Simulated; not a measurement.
**Zn_Ca in CaZnC2O6 (R-3), charge +1**

Wanted: the geometry of Zn_Ca at charge +1 in CaZnC2O6 (R-3), and the states that it brings. We take a cell of 80 host atoms with 1 Ca taken out and 1 Zn put in.

Program: an electronic-structure code. Level of theory: plane-wave PAW DFT, PBEsol; relaxation and single points of a defect supercell at fixed charge in a uniform background. Results are calculated unless marked as measured.

**1. Starting point**

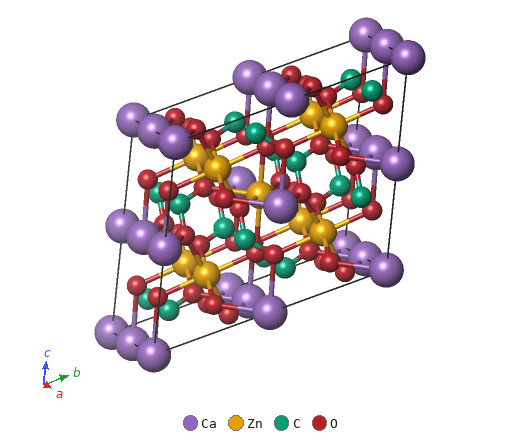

The starting structure, seen slightly off an axis (calcium purple, zinc orange, carbon teal, oxygen red). Bonds to atoms that aren't drawn are left out. Some periodic images of atoms are drawn too.

The cell holds 80 atoms: 7 Ca, 9 Zn, 16 C and 48 O. Cell: a = 11.991 Å, b = 11.991 Å, c = 11.991 Å, α = 47.3°, β = 47.3°, γ = 47.3°. It derives from CaZnC2O6 (space group R-3). Nearest the centre at fractional (0.500, 0.500, 0.500): Zn71 at 0.00 Å, O20 at 2.35 Å, O29 at 2.35 Å, O56 at 2.35 Å, O67 at 2.35 Å, O48 at 2.35 Å, O35 at 2.35 Å, C43 at 3.13 Å. The cell carries charge +1.

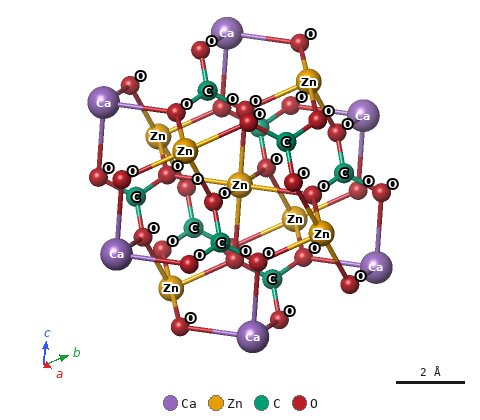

The atoms within 5 Å of the centre.

Structure file:

```xyz
80
Lattice="4.8097 2.7769 10.6271 -4.8097 2.7769 10.6271 0.0000 -5.5538 10.6271" Properties=species:S:1:pos:R:3 pbc="T T T"
Ca    0.0000    0.0000    0.0000
Zn    0.0000    0.0000    7.9703
C     0.0000    0.0000   12.0786
C     0.0000    0.0000    3.8620
O     1.6693   -0.3290    6.7419
O    -0.5497    1.6101    6.7419
O    -1.1195   -1.2811    6.7419
O    -1.6693    0.3290    9.1987
O     0.5497   -1.6101    9.1987
O     1.1195    1.2811    9.1987
Ca    0.0000   -2.7769    5.3136
Zn    0.0000   -2.7769   13.2839
C     0.0000   -2.7769   17.3922
C     0.0000   -2.7769    9.1756
O     1.6693   -3.1059   12.0555
O    -0.5497   -1.1668   12.0555
O    -1.1195   -4.0580   12.0555
O    -1.6693   -2.4479   14.5123
O     0.5497   -4.3870   14.5123
O     1.1195   -1.4957   14.5123
Ca   -2.4049    1.3884    5.3136
Zn   -2.4049    1.3884   13.2839
C    -2.4049    1.3884   17.3922
C    -2.4049    1.3884    9.1756
O    -0.7356    1.0595   12.0555
O    -2.9546    2.9986   12.0555
O    -3.5244    0.1073   12.0555
O    -4.0741    1.7174   14.5123
O    -1.8551   -0.2217   14.5123
O    -1.2853    2.6696   14.5123
Ca   -2.4049   -1.3884   10.6271
Zn   -2.4049   -1.3884   18.5974
C    -2.4049   -1.3884   22.7057
C    -2.4049   -1.3884   14.4891
O    -0.7356   -1.7174   17.3690
O    -2.9546    0.2217   17.3690
O    -3.5244   -2.6696   17.3690
O    -4.0741   -1.0595   19.8258
O    -1.8551   -2.9986   19.8258
O    -1.2853   -0.1073   19.8258
Ca    2.4049    1.3884    5.3136
Zn    2.4049    1.3884   13.2839
C     2.4049    1.3884   17.3922
C     2.4049    1.3884    9.1756
O     4.0741    1.0595   12.0555
O     1.8551    2.9986   12.0555
O     1.2853    0.1073   12.0555
O     0.7356    1.7174   14.5123
O     2.9546   -0.2217   14.5123
O     3.5244    2.6696   14.5123
Ca    2.4049   -1.3884   10.6271
Zn    2.4049   -1.3884   18.5974
C     2.4049   -1.3884   22.7057
C     2.4049   -1.3884   14.4891
O     4.0741   -1.7174   17.3690
O     1.8551    0.2217   17.3690
O     1.2853   -2.6696   17.3690
O     0.7356   -1.0595   19.8258
O     2.9546   -2.9986   19.8258
O     3.5244   -0.1073   19.8258
Ca    0.0000    2.7769   10.6271
Zn    0.0000    2.7769   18.5974
C     0.0000    2.7769   22.7057
C     0.0000    2.7769   14.4891
O     1.6693    2.4479   17.3690
O    -0.5497    4.3870   17.3690
O    -1.1195    1.4957   17.3690
O    -1.6693    3.1059   19.8258
O     0.5497    1.1668   19.8258
O     1.1195    4.0580   19.8258
Zn    0.0000    0.0000   15.9407
Zn    0.0000    0.0000   23.9110
C     0.0000    0.0000   28.0193
C     0.0000    0.0000   19.8027
O     1.6693   -0.3290   22.6826
O    -0.5497    1.6101   22.6826
O    -1.1195   -1.2811   22.6826
O    -1.6693    0.3290   25.1394
O     0.5497   -1.6101   25.1394
O     1.1195    1.2811   25.1394
```

Screening for the image-charge correction: ε∞ = (3.38, 3.38, 2.61), ε0 = (10.54, 10.54, 8.61), computed on the host (DFPT, PBEsol).

The cell's shortest repeat is 9.6 Å.

The run is spin-polarised, with the moment locked to 1 μB.

**2. Relaxing the atoms, PBEsol**

Each atom starts 0.05 Å or so off its site in a random direction: a symmetric start keeps its symmetry, and would miss off-centre moves and Jahn–Teller distortions. Forces are taken at one point at (¼, ¼, ¼). The cell holds 1 electron fewer than the neutral one, with a uniform background that keeps it neutral on the whole. The electron count is odd, so at least one spin is unpaired; this run locks the moment at 1 μB.

A first try with fixed occupations did not converge (135 cycles in all, 4.3 min). This run has a Fermi–Dirac width of 0.01 eV.

qp1_M1.relax_smeared/input.yaml

```yaml
crystal:
  lattice:
    - [2.40485163, 1.38844172, 5.31355129]
    - [-2.40485163, 1.38844172, 5.31355129]
    - [0.0, -2.77688349, 5.31355127]
  atoms:
    - { symbol: Ca, position: [0.0, 0.0, 0.0] }
    - { symbol: Zn, position: [0.5, 0.5, 0.5] }
    - { symbol: C, position: [0.75772416, 0.75772416, 0.75772416] }
    - { symbol: C, position: [0.24227584, 0.24227584, 0.24227584] }
    - { symbol: O, position: [0.73051136, 0.03638481, 0.50192049] }
    - { symbol: O, position: [0.50192049, 0.73051136, 0.03638481] }
    - { symbol: O, position: [0.03638481, 0.50192049, 0.73051136] }
    - { symbol: O, position: [0.26948864, 0.96361519, 0.49807951] }
    - { symbol: O, position: [0.49807951, 0.26948864, 0.96361519] }
    - { symbol: O, position: [0.96361519, 0.49807951, 0.26948864] }
  supercell: [2, 2, 2]
  defects: [{ substitution: { at: 70, symbol: Zn } }]
total_charge: 1
basis:
  ecutwfc: 420
  xc_grid: 2
hamiltonian:
  xc: pbesol
kpoints:
  mp_grid: { grid: [1, 1, 1], shift: [0.25, 0.25, 0.25] }
magnetization:
  spin_polarized: true
  initial_magnetization: 1
  spin_locking: { lock_magnetization: hard }
scf:
  occupations: { method: fermi_dirac, width: 0.01 }
  max_iter: 100
output:
  forces: true
  charged_corrections: { epsilon: [3.38, 3.38, 2.61], static_epsilon: [10.54, 10.54, 8.61] }
relax:
  f_tol: 0.02
  max_steps: 80
  random_displacement: { amplitude: 0.05, seed: 31 }
checkpoint:
  write: "../qp1_M1.relax_smeared.run"
  compress: false
  write_wavefunctions: true
  write_every: 100000
```

The run is started by

```bash
$ dft run input.yaml --threads 4 --pin off --max-ram 7536MiB --backend cpu --events-out ev --progress --plain --runs-dir out
```

Numbers of over 12 decimals in the logs are rounded to 6 here.

Log:

```text
[... repeated set-up lines and file paths are left out, and long positions are rounded to six places ...]
Engine: dft, aarch64-unknown-linux-gnu
Pseudopotentials: kind: paw
Pseudopotential: Ca, paw, valence charge 10, recommended cutoff 420 eV (normal), Ca.paw
Pseudopotential: Zn, paw, valence charge 12, recommended cutoff 420 eV (normal), Zn.paw
Pseudopotential: C, paw, valence charge 4, recommended cutoff 420 eV (normal), C.paw
Pseudopotential: O, paw, valence charge 6, recommended cutoff 420 eV (normal), O.paw
Functional definition: PBEsol
  exchange = pbesol_x
  correlation = pbesol_c
Crystal: 80 atoms, lattice volume = 851.613 Å³
Basis set: ecut = 420 eV, 16631 PW (Γ), exchange–correlation on 162×162×162 points (8 copies of the dense FFT grid, shifted against one another)
Bands: 345, of which v1, the nominal top of the filled ones, is band 265 counted from 1 (264 counted from 0)
Symmetry: 1 space group operations
k-points: 1
Non-local potential: Ca, projectors of the file, l = 0: 3, l = 1: 2, l = 2: 2
Non-local potential: Zn, projectors of the file, l = 0: 2, l = 1: 2, l = 2: 3, l = 3: 1
Non-local potential: C, projectors of the file, l = 0: 2, l = 1: 2, l = 2: 1
Non-local potential: O, projectors of the file, l = 0: 2, l = 1: 2, l = 2: 1
PAW form: soft (Blöchl's): semilocal exchange-correlation on the pseudo side does not see the compensation charge
PAW frozen core: Ca, regenerated for the run's functional, and the local potential with it (the file was generated under x = pbe(κ = 0.804, μ = 0.219515), c = pbe(β = 0.066725))
PAW frozen core: Zn, regenerated for the run's functional, and the local potential with it (the file was generated under x = pbe(κ = 0.804, μ = 0.219515), c = pbe(β = 0.066725))
PAW frozen core: C, regenerated for the run's functional, and the local potential with it (the file was generated under x = pbe(κ = 0.804, μ = 0.219515), c = pbe(β = 0.066725))
PAW frozen core: O, regenerated for the run's functional, and the local potential with it (the file was generated under x = pbe(κ = 0.804, μ = 0.219515), c = pbe(β = 0.066725))
PAW one-centre angular grid: Ca, 110 points (default); XC on 64 Gauss nodes
PAW one-centre angular grid: Zn, 590 points (default); XC on 64 Gauss nodes
PAW one-centre angular grid: C, 110 points (default); XC on 64 Gauss nodes
PAW one-centre angular grid: O, 110 points (default); XC on 64 Gauss nodes
Initial density: superposition of atomic densities (chi_scale 0.1, normalization cell, long waves kept (reshape's long-wave potential 0.11 eV rms))
Starting moments: Σ|m| = 1 μB on 80 of 80 sites
Initial wavefunctions: pseudopotential atomic-orbital guess
Functional: x = pbesol(κ = 0.804, μ = 0.123457), c = pbesol(β = 0.046)
SCF iter   1: F=—  HF=-73027.043727 eV  |F-HF|=—  |Δ(HF+E_count)|=         —  Δρ=6.32e-2 (↑6.16e-2 ↓6.32e-2)  dr2=1.32e2  dr2_m=3.82e-1  M=1.000 μB ∫|m|=1.048 μB  β_m=0.30  ethr=3.10e-3  ⟨swp⟩=8.0  Hψ=3236  notcnv=0  defer=70
preconditioner: auto → Resta (q_TF=auto, 2.520 Å⁻¹)  ε∞=4.6  [insulator: Δε(μ)=0.194 eV  Ē_g=15.300 eV  σ=0.010 eV  W_gap=1.00  n_scr=218 (ndim 8)  ℏωp=28.9 eV  f_vac=0.000  D(μ)=0.01/eV (n_scr^D=0)  ε∞_Penn≈4.6]
spin=Collinear: Resta preconditioning applied to the charge; magnetization (m = ρ↑ − ρ↓) channel mixes plain (no charge-response kernel on spin).
SCF iter   2: F=—  HF=-72998.005999 eV  |F-HF|=—  |Δ(HF+E_count)|=    2.90e1  Δρ=3.94e-2 (↑3.72e-2 ↓3.94e-2)  dr2=5.28e1  dr2_m=3.23e-1  M=1.000 μB ∫|m|=1.074 μB  β_m=0.48  ethr=3.10e-3  ⟨swp⟩=3.0  Hψ=1324  notcnv=0  defer=152
SCF iter   3: F=—  HF=-72983.700417 eV  |F-HF|=—  |Δ(HF+E_count)|=    1.43e1  Δρ=3.00e-2 (↑1.66e-2 ↓3.00e-2)  dr2=1.84e1  dr2_m=6.89e-1  M=1.000 μB ∫|m|=1.163 μB  β_m=0.45  ethr=3.10e-3  ⟨swp⟩=3.0  Hψ=1340  notcnv=0  defer=152
SCF iter   4: F=—  HF=-72980.323964 eV  |F-HF|=—  |Δ(HF+E_count)|=    3.38e0  Δρ=1.37e-2 (↑7.15e-3 ↓1.37e-2)  dr2=3.79e0  dr2_m=2.38e-1  M=1.000 μB ∫|m|=1.165 μB  β_m=0.55  ethr=3.10e-3  ⟨swp⟩=2.0  Hψ=1215  notcnv=0  defer=152
SCF iter   5: F=—  HF=-72979.862705 eV  |F-HF|=—  |Δ(HF+E_count)|=   4.61e-1  Δρ=1.13e-2 (↑5.16e-3 ↓1.13e-2)  dr2=2.27e0  dr2_m=1.91e-1  M=1.000 μB ∫|m|=1.167 μB  β_m=0.58  ethr=7.16e-4  ⟨swp⟩=4.0  Hψ=1486  notcnv=0  defer=152
SCF iter   6: F=—  HF=-72979.735983 eV  |F-HF|=—  |Δ(HF+E_count)|=   1.27e-1  Δρ=7.61e-3 (↑2.63e-3 ↓7.61e-3)  dr2=8.32e-1  dr2_m=9.40e-2  M=1.000 μB ∫|m|=1.168 μB  β_m=0.58  ethr=4.30e-4  ⟨swp⟩=5.0  Hψ=970  notcnv=0  defer=152
SCF iter   7: F=—  HF=-72979.703441 eV  |F-HF|=—  |Δ(HF+E_count)|=   3.25e-2  Δρ=6.31e-3 (↑2.13e-3 ↓6.31e-3)  dr2=6.24e-1  dr2_m=5.51e-2  M=1.000 μB ∫|m|=1.157 μB  β_m=0.51  ethr=1.57e-4  ⟨swp⟩=3.5  Hψ=1306  notcnv=0  defer=152
SCF iter   8: F=—  HF=-72979.675998 eV  |F-HF|=—  |Δ(HF+E_count)|=   2.74e-2  Δρ=3.98e-3 (↑1.04e-3 ↓3.98e-3)  dr2=2.19e-1  dr2_m=2.61e-2  M=1.000 μB ∫|m|=1.146 μB  β_m=0.47  ethr=1.18e-4  ⟨swp⟩=5.0  Hψ=812  notcnv=0  defer=152
SCF iter   9: F=—  HF=-72979.662069 eV  |F-HF|=—  |Δ(HF+E_count)|=   1.39e-2  Δρ=2.53e-3 (↑6.45e-4 ↓2.53e-3)  dr2=1.27e-1  dr2_m=1.21e-2  M=1.000 μB ∫|m|=1.137 μB  β_m=0.50  ethr=4.14e-5  ⟨swp⟩=4.0  Hψ=723  notcnv=0  defer=152
SCF iter  10: F=—  HF=-72979.664389 eV  |F-HF|=—  |Δ(HF+E_count)|=   2.32e-3  Δρ=2.52e-3 (↑4.51e-4 ↓2.52e-3)  dr2=9.87e-2  dr2_m=1.11e-2  M=1.000 μB ∫|m|=1.140 μB  β_m=0.46  ethr=2.39e-5  ⟨swp⟩=5.5  Hψ=813  notcnv=0  defer=152
SCF iter  11: F=—  HF=-72979.660442 eV  |F-HF|=—  |Δ(HF+E_count)|=   3.95e-3  Δρ=1.10e-3 (↑2.83e-4 ↓1.10e-3)  dr2=2.11e-2  dr2_m=2.15e-3  M=1.000 μB ∫|m|=1.134 μB  β_m=0.48  ethr=1.87e-5  ⟨swp⟩=2.0  Hψ=672  notcnv=0  defer=152
SCF iter  12: F=—  HF=-72979.660605 eV  |F-HF|=—  |Δ(HF+E_count)|=   1.63e-4  Δρ=8.55e-4 (↑1.45e-4 ↓8.55e-4)  dr2=1.28e-2  dr2_m=1.36e-3  M=1.000 μB ∫|m|=1.132 μB  β_m=0.51  ethr=4.00e-6  ⟨swp⟩=1.0  Hψ=538  notcnv=0  defer=152
SCF iter  13: F=—  HF=-72979.660461 eV  |F-HF|=—  |Δ(HF+E_count)|=   1.44e-4  Δρ=3.01e-4 (↑1.04e-4 ↓3.01e-4)  dr2=1.18e-3  dr2_m=1.28e-4  M=1.000 μB ∫|m|=1.132 μB  β_m=0.47  ethr=2.42e-6  ⟨swp⟩=1.5  Hψ=577  notcnv=0  defer=152
SCF iter  14: F=—  HF=-72979.661388 eV  |F-HF|=—  |Δ(HF+E_count)|=   9.27e-4  Δρ=2.34e-4 (↑4.80e-5 ↓2.34e-4)  dr2=8.27e-4  dr2_m=9.73e-5  M=1.000 μB ∫|m|=1.132 μB  β_m=0.46  ethr=2.24e-7  ⟨swp⟩=2.0  Hψ=1132  notcnv=0  defer=152
SCF iter  15: F=—  HF=-72979.661393 eV  |F-HF|=—  |Δ(HF+E_count)|=   4.73e-6  Δρ=6.51e-5 (↑2.65e-5 ↓6.51e-5)  dr2=6.17e-5  dr2_m=6.47e-6  M=1.000 μB ∫|m|=1.132 μB  β_m=0.45  ethr=1.56e-7  ⟨swp⟩=1.0  Hψ=538  notcnv=0  defer=152
[...]
SCF iter   3: F=—  HF=-72982.684913 eV  |F-HF|=—  |Δ(HF+E_count)|=   4.84e-4  Δρ=5.72e-4 (↑3.38e-4 ↓5.72e-4)  dr2=4.13e-3  dr2_m=3.92e-4  M=1.000 μB ∫|m|=1.126 μB  β_m=0.34  ethr=9.27e-7  ⟨swp⟩=2.0  Hψ=794  notcnv=0  defer=152
SCF iter   4: F=—  HF=-72982.684401 eV  |F-HF|=—  |Δ(HF+E_count)|=   5.12e-4  Δρ=1.19e-4 (↑8.55e-5 ↓1.19e-4)  dr2=2.04e-4  dr2_m=1.14e-5  M=1.000 μB ∫|m|=1.126 μB  β_m=0.37  ethr=7.81e-7  ⟨swp⟩=2.0  Hψ=770  notcnv=0  defer=152
SCF iter   5: F=—  HF=-72982.684434 eV  |F-HF|=—  |Δ(HF+E_count)|=   3.31e-5  Δρ=9.35e-5 (↑3.88e-5 ↓9.35e-5)  dr2=1.33e-4  dr2_m=1.22e-5  M=1.000 μB ∫|m|=1.126 μB  β_m=0.38  ethr=3.85e-8  ⟨swp⟩=2.0  Hψ=895  notcnv=0  defer=152
SCF iter   6: F=—  HF=-72982.684437 eV  |F-HF|=—  |Δ(HF+E_count)|=   3.03e-6  Δρ=6.21e-5 (↑2.70e-5 ↓6.21e-5)  dr2=6.11e-5  dr2_m=4.93e-6  M=1.000 μB ∫|m|=1.126 μB  β_m=0.40  ethr=2.51e-8  ⟨swp⟩=1.0  Hψ=538  notcnv=0  defer=152
SCF iter   7: F=—  HF=-72982.685331 eV  |F-HF|=—  |Δ(HF+E_count)|=   8.94e-4  Δρ=3.33e-5 (↑1.54e-5 ↓3.33e-5)  dr2=1.84e-5  dr2_m=1.38e-6  M=1.000 μB ∫|m|=1.126 μB  β_m=0.39  ethr=1.16e-8  ⟨swp⟩=1.5  Hψ=565  notcnv=0  defer=152
SCF iter   8: F=—  HF=-72982.685331 eV  |F-HF|=—  |Δ(HF+E_count)|=   2.64e-7  Δρ=2.12e-5 (↑6.44e-6 ↓2.12e-5)  dr2=8.73e-6  dr2_m=6.68e-7  M=1.000 μB ∫|m|=1.126 μB  β_m=0.33  ethr=3.48e-9  ⟨swp⟩=2.5  Hψ=921  notcnv=0  defer=152
SCF iter   9: F=—  HF=-72982.685331 eV  |F-HF|=—  |Δ(HF+E_count)|=   3.19e-7  Δρ=5.47e-6 (↑4.63e-6 ↓5.47e-6)  dr2=9.18e-7  dr2_m=2.47e-8  M=1.000 μB ∫|m|=1.126 μB  β_m=0.47  ethr=1.65e-9  ⟨swp⟩=1.0  Hψ=538  notcnv=0  defer=152
SCF iter  10: F=—  HF=-72982.685331 eV  |F-HF|=—  |Δ(HF+E_count)|=   2.75e-7  Δρ=4.05e-6 (↑2.83e-6 ↓4.05e-6)  dr2=3.47e-7  dr2_m=1.33e-8  M=1.000 μB ∫|m|=1.126 μB  β_m=0.52  ethr=1.74e-10  ⟨swp⟩=2.0  Hψ=953  notcnv=0  defer=152
SCF iter  11: F=—  HF=-72982.685331 eV  |F-HF|=—  |Δ(HF+E_count)|=   1.58e-7  Δρ=5.12e-6 (↑1.45e-6 ↓5.12e-6)  dr2=3.52e-7  dr2_m=3.86e-8  M=1.000 μB ∫|m|=1.126 μB  β_m=0.44  ethr=6.55e-11  ⟨swp⟩=2.0  Hψ=982  notcnv=0  defer=152
SCF iter  12: F=—  HF=-72982.685331 eV  |F-HF|=—  |Δ(HF+E_count)|=   1.73e-8  Δρ=3.88e-6 (↑8.18e-7 ↓3.88e-6)  dr2=1.88e-7  dr2_m=2.42e-8  M=1.000 μB ∫|m|=1.126 μB  β_m=0.36  ethr=6.55e-11  ⟨swp⟩=3.0  Hψ=938  notcnv=0  defer=152
SCF iter  13: F=-72982.685331 eV  HF=-72982.685331 eV  |F-HF|=3.14e-9  |Δ(HF+E_count)|=   4.80e-9  Δρ=9.99e-7 (↑5.10e-7 ↓9.99e-7)  dr2=1.84e-8  dr2_m=1.35e-9  M=1.000 μB ∫|m|=1.126 μB  ethr=1.89e-11  ⟨swp⟩=2.0  Hψ=1363  notcnv=0
SCF 5 converged in 13 iterations: F = -72982.685331 eV  dr2 = 1.84e-8
relax step   5: F+E_penalty+E_count = -72982.68533125 eV  Δ(F+E_penalty+E_count) = -1.716e-3 eV  max|allowed force component| = 6.056e-3 eV/Å  Δτ_max = 0.0138 Å  (13 SCF iters, accepted)
NSCF: frozen V_eff on 1 k-points
the band table was solved once a step of the walk had ended and its energy, with any forces and stress, was formed, with the checks that follow a solve (2656 applications of the Hamiltonian). They found nothing against the state; [...]
SCF converged after 13 iterations
Stability checked in part: among states of this total moment the steps that led to this state did not find it unstable. No probe was made; neither looks for a lower state of another moment (fixed_total_moment; see scf.lower_state_search)
Magnetization: 1.0000 μB (265.0000 up, 264.0000 down)
Absolute magnetization: 1.1279 μB (∫|ρ↑−ρ↓|, with the PAW one-centre terms)
Spin contamination: 0.0003 ħ² per cell (⟨S²⟩ above its minimum at these occupations)
Per-site moments (μB) at R_I (Å): [(-0.000193571, 0.971647), (0.00982419, 0.866791), (-0.00064364, 0.532039), [... 77 left out ...]
Free energy (F): -72982.685331 eV
Harris-Foulkes:  -72982.685331 eV  (|F-HF|=3.14e-9)
Internal energy: -72982.666361 eV  (E = F + TS)
E sigma→0 (E₀):  -72982.675846 eV
Entropy (-TS):   -0.018970 eV (-0.237 meV/atom)
Fermi energy:    5.476725 (↑ 7.478144, ↓ 5.476725) eV
--- Per-component energies (eV) ---
  E_band       = -1860.536153
  E_kinetic    = 12961.472695
  E_local      = -41088.302357  (includes V_loc(G=0)·N_el)
  E_nonlocal   = 8822.311577
  E_hartree    = 15224.107941
  E_xc         = -6376.179244
  E_vxc        = -7028.761940  (∫ρ·V_xc dr)
  E_paw        = -30898.687153  (= ΣΔE_a)
  E_vpaw       = -5975.587405  (= ΣTr[D̂ρ^β])
  E_aug_tail   = 0.115299  (compensation charges beyond the density's cutoff)
  E_ewald      = -31637.544301
  E_core_change = 10.039182  (= ΣΔE_core)
  E_smearing   = -0.018970  (= −TS)
  E_closure    = -0.000000  (closes the sum)
  E_deformation_potential = 13.932973  (in the stress; not in F)
  Σ components = -72982.685331   (vs F -72982.685331, Δ=0.00e0)
--- Forces (eV/Å), atoms counted from 1 ---
  atom   1  Ca    -0.00123308     0.00037313     0.00101367
  atom   2  Zn     0.00030894    -0.00040685    -0.00561165
  [... 17 atoms left out ...]
  atom  20  O     -0.00011857    -0.00053602     0.00256288
  [... 8 atoms left out ...]
  atom  29  O     -0.00134315     0.00052323     0.00371965
  [... 4 atoms left out ...]
  atom  34  C      0.00377351     0.00314351    -0.00137064
  atom  35  O      0.00018411    -0.00138472    -0.00173800
  [... 12 atoms left out ...]
  atom  48  O     -0.00174638     0.00124011     0.00114563
  [... 5 atoms left out ...]
  atom  54  C     -0.00415329     0.00243019    -0.00026471
  [... 1 atom left out ...]
  atom  56  O      0.00142918    -0.00058377    -0.00412569
  [... 7 atoms left out ...]
  atom  64  C      0.00288794    -0.00577198    -0.00098826
  [... 2 atoms left out ...]
  atom  67  O     -0.00107371     0.00122168    -0.00269221
  [... 3 atoms left out ...]
  atom  71  Zn     0.00089634    -0.00020968     0.00020866
  [... 9 atoms left out ...]
  max |Σ_I F_I| component: 4.79e-5 eV/Å
--- Charged-cell corrections in eV (Makov–Payne, q = +1.000 e, ε = [10.540, 10.540, 8.610]) ---
  F (periodic)     = -72982.685331  (uncorrected; the corrections below are reported, never added to it)
  E_corr1          = +0.214984  (monopole, q²α_M/2ε̄L, of the cell on which ε is isotropic)
  F Makov-Payne    = -72982.470348  (F + E_corr1; no measured alignment; for a localised charge, not one spread in a band: unchecked)
  no potential alignment in this run, which stands beside a crystal: run the host's input off dft write-host-input, and read the two finished runs by dft place-levels (neither reads a slab, a wire or a sheet, whose cell leaves a vacuum)
--- Band table (eV) ---
  k-point 0 ↑: bands = ["-32.5066", "-32.5058", "-32.5057", "-32.3544", [... 337 left out ...] "15.8178", "15.8971", "15.9957", "15.9960"]
  k-point 0 ↓: bands = ["-32.5067", "-32.5059", "-32.5058", "-32.3545", [... 337 left out ...] "15.8284", "15.9053", "16.0027", "16.0030"]
--- Relaxed structure (5 steps of the walk, 5 accepted, 0 SCFs on fresh bases) ---
  F+E_penalty+E_count = -72982.68533125 eV   max|allowed force component| = 6.056e-3 eV/Å
  atoms:
    - { symbol: Ca, position: [0.000410, -0.000687, 0.000442] }
    - { symbol: Zn, position: [0.249184, 0.248187, 0.249146] }
    [... 17 atoms left out ...]
    - { symbol: O, position: [0.489091, 0.261995, 0.628913] }
    [... 8 atoms left out ...]
    - { symbol: O, position: [0.262946, 0.627801, 0.489182] }
    [... 4 atoms left out ...]
    - { symbol: C, position: [0.130227, 0.615052, 0.624505] }
    - { symbol: O, position: [0.371891, 0.510611, 0.737771] }
    [... 12 atoms left out ...]
    - { symbol: O, position: [0.628903, 0.488182, 0.263002] }
    [... 5 atoms left out ...]
    - { symbol: C, position: [0.624391, 0.129284, 0.616122] }
    [... 1 atom left out ...]
    - { symbol: O, position: [0.737851, 0.370939, 0.511626] }
    [... 7 atoms left out ...]
    - { symbol: C, position: [0.616068, 0.623484, 0.130282] }
    [... 2 atoms left out ...]
    - { symbol: O, position: [0.511556, 0.736810, 0.371940] }
    [... 3 atoms left out ...]
    - { symbol: Zn, position: [0.500347, 0.499429, 0.500388] }
    [... 9 atoms left out ...]
```

Elapsed: 3.5 min, on 4 threads of Arm Neoverse V2, shared host; peak memory 3.5 GiB.

(Part 1 of 2 ends here.)

[Logs are printed without paths, hosts, clocks, repeated set-up lines and the standing remarks that a program may print on its own settings, such as how far it seeks lower states.]

[Hosts, paths, dates, database ids (printed as entryN), source tags and the programs' standing remarks are cut or masked in the printed files.]

[A defect's name tells the site on which it was built; relaxed atoms can leave that site.]

[For some hosts the program warned that the k-mesh of the response run may be too coarse for force constants and the static dielectric constant; such warnings are not shown here.]
